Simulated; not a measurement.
# Structure of Lu₂Sn₂O₇

Lu₂Sn₂O₇ in the cubic space group Fd3̄m; a = 10.299 Å. This is the relaxed structure, by r²SCAN.

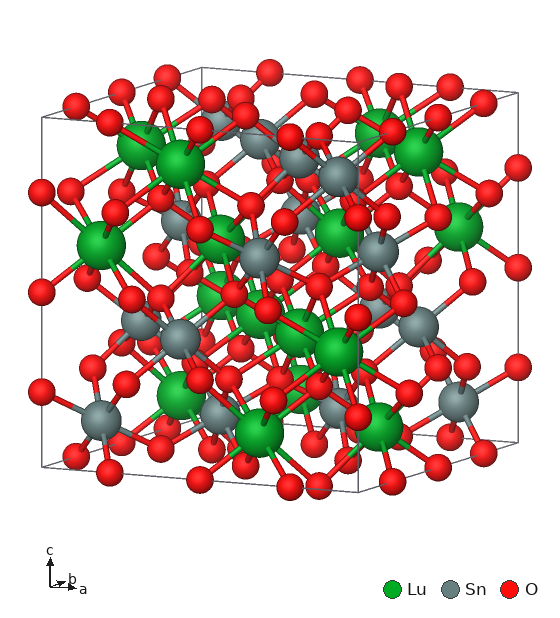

Thin lines mark the conventional cell. Atoms beyond the cell are drawn where they complete the neighbours of those inside.

## Exercises

1. By how many O atoms is Lu surrounded, and in which shape?
2. How many O atoms surround each Sn, and how far away?

## Answers

1. Eight O, at the corners of a distorted cube, two at 2.23 Å and six at 2.45 Å.
2. Six O, 2.04 Å away.

Whether Lu₂Sn₂O₇ takes this structure at room conditions isn't tested here.

Measured cost: 54 s on 4 threads of Arm Neoverse V2, shared host (cell relaxation, r2SCAN, Lu2Sn2O7, 22 atoms, k-mesh 5×5×5, cutoff 500 eV).
